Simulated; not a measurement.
## Single-point calculation of CHOSe (charge +1)

The run: single-point calculation of CHOSe, charge +1. Method and program: RHF-CCSD(T), frozen core/def2-TZVPP.

The geometry comes from this level: PBE0-D4/def2-TZVP.

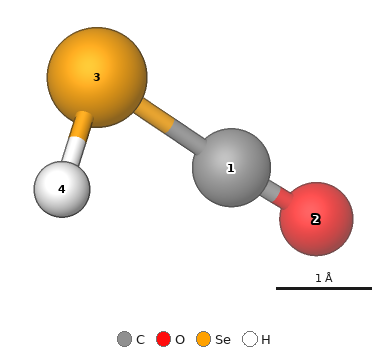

*The structure (ball-and-stick view, seen at a tilt; atoms are numbered from 1 in the order of the input).*

## The input
```yaml
crystal:
  periodic: [false, false, false]
  atoms:
    - {symbol: C, position_ang: [-0.069177, -0.493312, 0.341714]}
    - {symbol: O, position_ang: [-0.204504, -1.031273, 1.313850]}
    - {symbol: Se, position_ang: [0.156099, 0.285300, -1.269132]}
    - {symbol: H, position_ang: [0.045179, 1.597631, -0.583802]}
basis:
  gaussian: {orbitals: def2-TZVPP}
total_charge: 1
correlation: {method: ccsd_t}
```

Run as:
```bash
dft run in.yaml --threads 2 --pin off --events-out ev --progress --plain --max-ram 4352MiB
```

## Log
```
Functional definition: HF
  name "HF"
  cite "Fock, Z. Phys. 61, 126 (1930) doi:10.1007/BF01340294"
  parent pbe
  exchange = exact_x
  correlation = 0
809 factors; integrals over basis functions are off by at most 8.6e-4 eV
mean field evaluation 1: about -68373.3721 eV, gradient 5.2e1 eV
mean field evaluation 2: about -68373.6264 eV, gradient 5.2e1 eV
mean field evaluation 4: about -68379.1978 eV, gradient 5.1e0 eV
mean field evaluation 8: about -68379.3148 eV, gradient 6.9e-1 eV
mean field evaluation 16: about -68379.3179 eV, gradient 4.1e-6 eV
mean field -68379.31785781 eV, -2512.8935821082 hartree, gradient 4.1e-6 eV, S^2 0.000000; 0 other end points of the search recorded, 0 dependent functions left out
11 core orbitals not correlated: weight in the atoms' cores, before any rotation towards them, 1.000 or more for the frozen orbitals, at most 0.000 for the correlated occupied ones
reference -68379.31785781 eV, -2512.8935821082 hartree; 13, 13 occupied and 100, 100 virtual orbitals, 809 factors
second order -17.17502008 eV of doubles, -0.00000000 eV of singles
cycle   1  -16.56980333 eV  change    6.1e-1 eV  update   1.2e-1
cycle   2  -17.12333924 eV  change   -5.5e-1 eV  update   4.1e-2
cycle   3  -17.25652267 eV  change   -1.3e-1 eV  update   1.8e-2
cycle   4  -17.23829647 eV  change    1.8e-2 eV  update   4.9e-3
cycle   5  -17.23920680 eV  change   -9.1e-4 eV  update   1.9e-3
cycle   6  -17.23990001 eV  change   -6.9e-4 eV  update   7.9e-4
cycle   7  -17.23921489 eV  change    6.9e-4 eV  update   3.3e-4
cycle   8  -17.23921062 eV  change    4.3e-6 eV  update   1.4e-4
cycle   9  -17.23922398 eV  change   -1.3e-5 eV  update   3.6e-5
cycle  10  -17.23920999 eV  change    1.4e-5 eV  update   1.3e-5
```

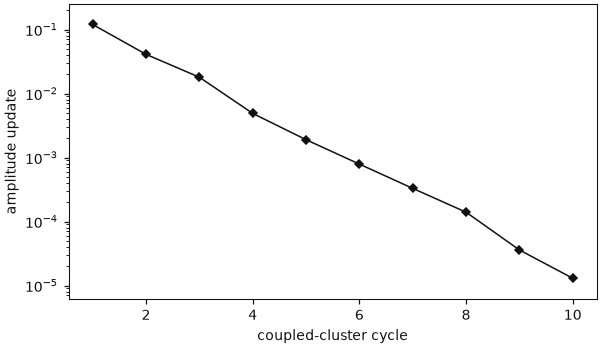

*Convergence of the coupled-cluster equations: amplitude update against the coupled-cluster cycle.*

The residual falls at every step.

```
perturbative correction -0.80365655 eV, -0.0295338335 hartree
Total energy: -68397.36072435 eV, -2513.5566452236 hartree
```

## Results in brief

| quantity | value |
| --- | --- |
| outcome | converged |
| total energy | −68397.3607 eV |
| mean-field energy | −68379.3179 eV |
| CCSD correlation | −17.2392 eV |
| (T) correction | −0.8037 eV |
| T1 diagnostic | 0.015 |
| SCF solution under orbital rotations | stable |
| hardware | 2 threads of Intel Xeon, 31 GiB of memory available, shared host |
| wall time | 4.4 s (CPU time 8.5 s) |
| peak memory | 0.48 GiB |
